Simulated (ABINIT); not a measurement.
**Band-structure run of In (part 1 of 3)**

- system: In (Im-3m, 1 atom in the cell)
- method: Kohn-Sham DFT of a periodic cell, PBEsol, PseudoDojo NC SR PBEsol v0.4.1 standard, no spin polarisation (ABINIT 10.8.3)

The structure derives from a Materials Project entry.

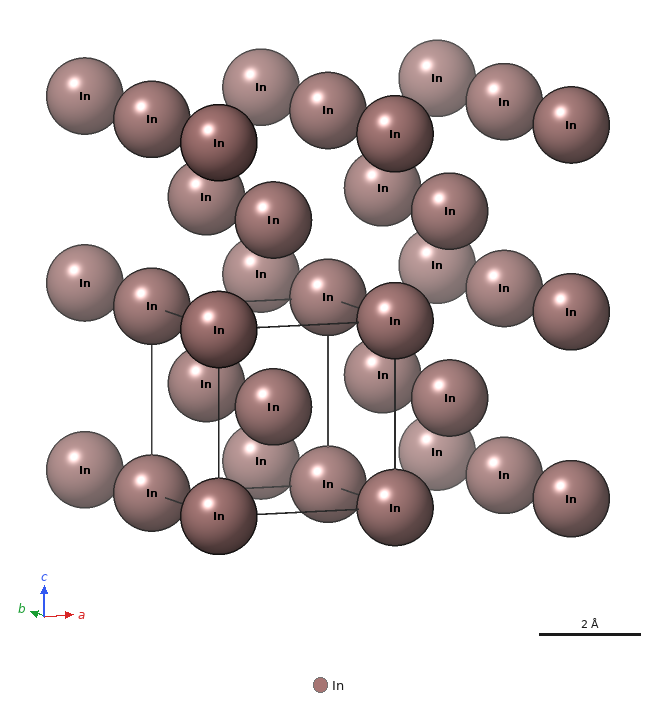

Fig. 1: The structure as given in the input (spheres-only view of the cell 2 times as large as that of the calculation, set on its symmetry axes, repeated 2 × 2 × 2, seen slightly off an axis). An atom can appear more than once, as a periodic image.

### Input file
```
# Datasets: ground state, then fixed potential
ndtset 2

# Pseudopotentials
pp_dirpath "./"
pseudos "In.upf"

# Structure
acell 6.1616964885 6.1616964885 6.1616964885
rprim
    -0.5773502692     0.5773502692     0.5773502692
     0.5773502692    -0.5773502692     0.5773502692
     0.5773502692     0.5773502692    -0.5773502692
ntypat 1
znucl 49
natom 1
typat 1
xred
     0.0000000000     0.0000000000     0.0000000000

# Plane-wave basis
ecut 35.0

# Exchange and correlation
ixc -116133

# Bands and occupations
occopt 3
tsmear 0.00183747

# SCF cycle
nstep 100

# Output
iomode 3
prtwf 0
prteig 0
prtebands 0
prtden1 1
prtvha1 1
prtvclmb1 1
prtpot1 1
prtelf1 1

# Dataset 1
kptopt1 1
ngkpt1 10 10 10
nshiftk1 1
shiftk1 0.0 0.0 0.0
nband1 11
tolvrs1 1.0e-10

# Dataset 2: bands along G-H-N-G-P-H
iscf2 -2
getden2 1
nband2 17
nbdbuf2 4
tolwfr2 1.0e-11
kptopt2 -5
ndivsm2 6
prteig2 1
prtvol2 -3
kptbounds2
     0.0000000000     0.0000000000     0.0000000000
     0.5000000000    -0.5000000000     0.5000000000
     0.0000000000     0.0000000000     0.5000000000
     0.0000000000     0.0000000000     0.0000000000
     0.2500000000     0.2500000000     0.2500000000
     0.5000000000    -0.5000000000     0.5000000000
```

Launch command:
```bash
abinit run.abi > log 2>&1
```

### What the program printed
```
.Version 10.8.3 of ABINIT
 DATASET    1 : space group Im -3 m (#229); Bravais cI (body-center cubic)
================================================================================
 Values of the parameters that define the memory need for DATASET  1.
     intxc =       0    ionmov =       0      iscf =       7    lmnmax =       6
     lnmax =       6     mgfft =      36  mpssoang =       3    mqgrid =    3001
     natom =       1  nloc_mem =       1    nspden =       1   nspinor =       1
    nsppol =       1      nsym =      48    n1xccc =    2501    ntypat =       1
    occopt =       3   xclevel =       2
       mpw =        1800          nfft =       46656          nkpt =          47
================================================================================
================================================================================

 DATASET    2 : space group Im -3 m (#229); Bravais cI (body-center cubic)
================================================================================
 Values of the parameters that define the memory need for DATASET  2.
     intxc =       0    ionmov =       0      iscf =      -2    lmnmax =       6
     lnmax =       6     mgfft =      36  mpssoang =       3    mqgrid =    3001
     natom =       1  nloc_mem =       1    nspden =       1   nspinor =       1
    nsppol =       1      nsym =      48    n1xccc =    2501    ntypat =       1
    occopt =       3   xclevel =       2
       mpw =        1830          nfft =       46656          nkpt =          35
================================================================================
================================================================================

--------------------------------------------------------------------------------
------------- Echo of variables that govern the present computation ------------
--------------------------------------------------------------------------------
 -outvars: echo values of preprocessed input variables --------
            acell      6.1616964885E+00  6.1616964885E+00  6.1616964885E+00 Bohr
              amu      1.14820000E+02
             ecut      3.50000000E+01 Hartree
           getden1          0
           getden2          1
             iscf1          7
             iscf2         -2
              ixc     -116133
           jdtset        1    2
           kptopt1          1
           kptopt2         -5
         kptrlatt       10    0    0      0   10    0      0    0   10
          kptrlen1     6.16169649E+01
          kptrlen2     3.00000000E+01
            natom           1
            nband1         11
            nband2         17
           nbdbuf1          0
           nbdbuf2          4
           ndtset           2
           ndivsm1          0
           ndivsm2          6
            ngfft          36      36      36
             nkpt1         47
             nkpt2         35
            nstep         100
             nsym          48
           ntypat           1
           occopt           3
        prtebands           0
           prteig1          0
           prteig2          1
           prtelf1          1
           prtelf2          0
           prtpot1          1
           prtpot2          0
         prtvclmb1          1
         prtvclmb2          0
           prtvha1          1
           prtvha2          0
           prtvol1          0
           prtvol2         -3
            prtwf           0
            rprim     -5.7735026920E-01  5.7735026920E-01  5.7735026920E-01
                       5.7735026920E-01 -5.7735026920E-01  5.7735026920E-01
                       5.7735026920E-01  5.7735026920E-01 -5.7735026920E-01
           shiftk1     0.00000000E+00  0.00000000E+00  0.00000000E+00
           shiftk2     5.00000000E-01  5.00000000E-01  5.00000000E-01
          spgroup         229
           tolvrs1     1.00000000E-10
           tolvrs2     0.00000000E+00
           tolwfr1     0.00000000E+00
           tolwfr2     1.00000000E-11
           tsmear      1.83747000E-03 Hartree
            typat      1
            znucl       49.00000

================================================================================

 chkinp: Checking input parameters for consistency, jdtset=   1.

 chkinp: Checking input parameters for consistency, jdtset=   2.

================================================================================
== DATASET  1 ==================================================================

--- !DatasetInfo
iteration_state: {dtset: 1, }
dimensions: {natom: 1, nkpt: 47, mband: 11, nsppol: 1, nspinor: 1, nspden: 1, mpw: 1800, }
cutoff_energies: {ecut:  35.0, pawecutdg:  -1.0, }
electrons: {nelect:   1.30000000E+01, charge:   0.00000000E+00, occopt:   3.00000000E+00, tsmear:   1.83747000E-03, }
meta: {optdriver: 0, ionmov: 0, optcell: 0, iscf: 7, paral_kgb: 0, }
...

 Real(R)+Recip(G) space primitive vectors, cartesian coordinates (Bohr,Bohr^-1):
 R(1)= -3.5574571  3.5574571  3.5574571  G(1)=  0.0000000  0.1405498  0.1405498
 R(2)=  3.5574571 -3.5574571  3.5574571  G(2)=  0.1405498  0.0000000  0.1405498
 R(3)=  3.5574571  3.5574571 -3.5574571  G(3)=  0.1405498  0.1405498  0.0000000
 Unit cell volume ucvol=  1.8008561E+02 bohr^3
 Angles (23,13,12)=  1.09471221E+02  1.09471221E+02  1.09471221E+02 degrees

 getcut: wavevector=  0.0000  0.0000  0.0000  ngfft=  36  36  36
         ecut(hartree)=     35.000   => boxcut(ratio)=   2.19383

--- Pseudopotential description ------------------------------------------------
- pspini: atom type   1  psp file is ./In.upf
12 -116133 2 -1 1940                          pspcod,pspxc,lmax,lloc,mmax
     nproj     2     2     2

   3.27337991E+02                                ecore*ucvol(ha*bohr**3)
--------------------------------------------------------------------------------

================================================================================

--- !BeginCycle
iteration_state: {dtset: 1, }
solver: {iscf: 7, nstep: 100, nline: 4, wfoptalg: 0, }
tolerances: {tolvrs: 1.00E-10, }
...

     iter   Etot(hartree)      deltaE(h)  residm     vres2
 ETOT  1  -66.151444886787    -6.615E+01 6.564E-01 2.085E+00
 ETOT  2  -66.297270735269    -1.458E-01 1.057E-02 8.951E-01
 ETOT  3  -66.297349383965    -7.865E-05 4.195E-03 8.805E-02
 ETOT  4  -66.297364242057    -1.486E-05 3.383E-03 3.991E-02
 ETOT  5  -66.297369843635    -5.602E-06 1.196E-03 1.618E-04
 ETOT  6  -66.297369863282    -1.965E-08 2.202E-03 1.824E-06
 ETOT  7  -66.297369863561    -2.788E-10 6.631E-04 1.027E-09
 ETOT  8  -66.297369863562    -1.307E-12 1.193E-03 1.158E-09
 ETOT  9  -66.297369863559     3.396E-12 4.692E-04 1.140E-12

 At SCF step    9       vres2   =  1.14E-12 < tolvrs=  1.00E-10 =>converged.

 Compute ELF
--------------------------------------------------------------------------------

 Compute kinetic energy density

 Compute gradient of the electron density
 Electron Localization Function (ELF) [min:0;max:1]
)     Maximum=    4.4353E-01  at reduced coord.    0.8333    0.8333    0.9722
)     Minimum=    3.6924E-06  at reduced coord.    0.0278    0.0000    0.0000
   Integrated=    4.5841E+01

--------------------------------------------------------------------------------
 End of ELF section

 Cartesian components of stress tensor (hartree/bohr^3)
  sigma(1 1)=  4.46705191E-05  sigma(3 2)=  0.00000000E+00
  sigma(2 2)=  4.46705191E-05  sigma(3 1)=  0.00000000E+00
  sigma(3 3)=  4.46705191E-05  sigma(2 1)=  0.00000000E+00

--- !ResultsGS
iteration_state: {dtset: 1, }
comment   : Summary of ground state results
lattice_vectors:
- [ -3.5574571,   3.5574571,   3.5574571, ]
- [  3.5574571,  -3.5574571,   3.5574571, ]
- [  3.5574571,   3.5574571,  -3.5574571, ]
lattice_lengths: [   6.16170,    6.16170,    6.16170, ]
lattice_angles: [109.471, 109.471, 109.471, ] # degrees, (23, 13, 12)
lattice_volume:   1.8008561E+02
convergence: {deltae:  3.396E-12, res2:  1.140E-12, residm:  4.692E-04, diffor: null, }
etotal    :  -6.62973699E+01
entropy   :   0.00000000E+00
fermie    :   2.28344511E-01
cartesian_stress_tensor: # hartree/bohr^3
- [  4.46705191E-05,   0.00000000E+00,   0.00000000E+00, ]
- [  0.00000000E+00,   4.46705191E-05,   0.00000000E+00, ]
- [  0.00000000E+00,   0.00000000E+00,   4.46705191E-05, ]
pressure_GPa:  -1.3143E+00
xred      :
- [  0.0000E+00,   0.0000E+00,   0.0000E+00, In]
cartesian_forces: # hartree/bohr
- [ -0.00000000E+00,  -0.00000000E+00,  -0.00000000E+00, ]
force_length_stats: {min:   0.00000000E+00, max:   0.00000000E+00, mean:   0.00000000E+00, }
...

 Integrated electronic density in atomic spheres:
 ------------------------------------------------
 Atom  Sphere_radius  Integrated_density
    1        2.00000          9.89783632
================================================================================

 ----iterations are completed or convergence reached----

 Mean square residual over all n,k,spin=   20.530E-07; max=  46.922E-05
 reduced coordinates (array xred) for    1 atoms
       0.000000000000      0.000000000000      0.000000000000
 rms dE/dt=  0.0000E+00; max dE/dt=  0.0000E+00; dE/dt below (all hartree)
    1       0.000000000000      0.000000000000      0.000000000000

 cartesian coordinates (angstrom) at end:
    1      0.00000000000000     0.00000000000000     0.00000000000000

 cartesian forces (hartree/bohr) at end:
    1     -0.00000000000000    -0.00000000000000    -0.00000000000000
 frms,max,avg= 0.0000000E+00 0.0000000E+00   0.000E+00  0.000E+00  0.000E+00 h/b

 cartesian forces (eV/Angstrom) at end:
    1     -0.00000000000000    -0.00000000000000    -0.00000000000000
 frms,max,avg= 0.0000000E+00 0.0000000E+00   0.000E+00  0.000E+00  0.000E+00 e/A
 length scales=  6.161696488500  6.161696488500  6.161696488500 bohr
              =  3.260629360003  3.260629360003  3.260629360003 angstroms
 Fermi (or HOMO) energy (hartree) =   0.22834   Average Vxc (hartree)=  -0.39051
 Eigenvalues (hartree) for nkpt=  47  k points:
 kpt#   1, nband= 11, wtk=  0.00100, kpt=  0.0000  0.0000  0.0000 (reduced coord)
  -0.30555   -0.30555   -0.30555   -0.29577   -0.29577   -0.11521    0.63002    0.63002
   0.63002    0.71545    0.71545
      occupation numbers for kpt#   1
   2.00000    2.00000    2.00000    2.00000    2.00000    2.00000    0.00000    0.00000
   0.00000    0.00000    0.00000
 prteigrs : prtvol=0 or 1, do not print more k-points.

--- !EnergyTerms
iteration_state     : {dtset: 1, }
comment             : Components of total free energy in Hartree
kinetic             :  4.17273923178185E+01
hartree             :  1.38658179880194E+01
xc                  : -1.98165130793783E+01
Ewald energy        : -4.32212132936935E+01
psp_core            :  1.81767986739900E+00
local_psp           : -4.59733042113556E+01
non_local_psp       : -1.46970270465390E+01
internal            : -6.62971674577295E+01
'-kT*entropy'       : -2.02405829569484E-04
total_energy        : -6.62973698635591E+01
total_energy_eV     : -1.80404333844997E+03
band_energy         : -2.72735135099943E+00
...

 Cartesian components of stress tensor (hartree/bohr^3)
  sigma(1 1)=  4.46705191E-05  sigma(3 2)=  0.00000000E+00
  sigma(2 2)=  4.46705191E-05  sigma(3 1)=  0.00000000E+00
  sigma(3 3)=  4.46705191E-05  sigma(2 1)=  0.00000000E+00

-Cartesian components of stress tensor (GPa)         [Pressure= -1.3143E+00 GPa]
- sigma(1 1)=  1.31425205E+00  sigma(3 2)=  0.00000000E+00
- sigma(2 2)=  1.31425205E+00  sigma(3 1)=  0.00000000E+00
- sigma(3 3)=  1.31425205E+00  sigma(2 1)=  0.00000000E+00

================================================================================
== DATASET  2 ==================================================================

--- !DatasetInfo
iteration_state: {dtset: 2, }
dimensions: {natom: 1, nkpt: 35, mband: 17, nsppol: 1, nspinor: 1, nspden: 1, mpw: 1830, }
cutoff_energies: {ecut:  35.0, pawecutdg:  -1.0, }
electrons: {nelect:   1.30000000E+01, charge:   0.00000000E+00, occopt:   3.00000000E+00, tsmear:   1.83747000E-03, }
meta: {optdriver: 0, ionmov: 0, optcell: 0, iscf: -2, paral_kgb: 0, }
...

 mkfilename : getden/=0, take file _DEN from output of DATASET   1.
```

Timing: the PBEsol band structure behind this took 52 s of wall time on one thread of Arm Neoverse V1. The host was shared, so the time is rough.
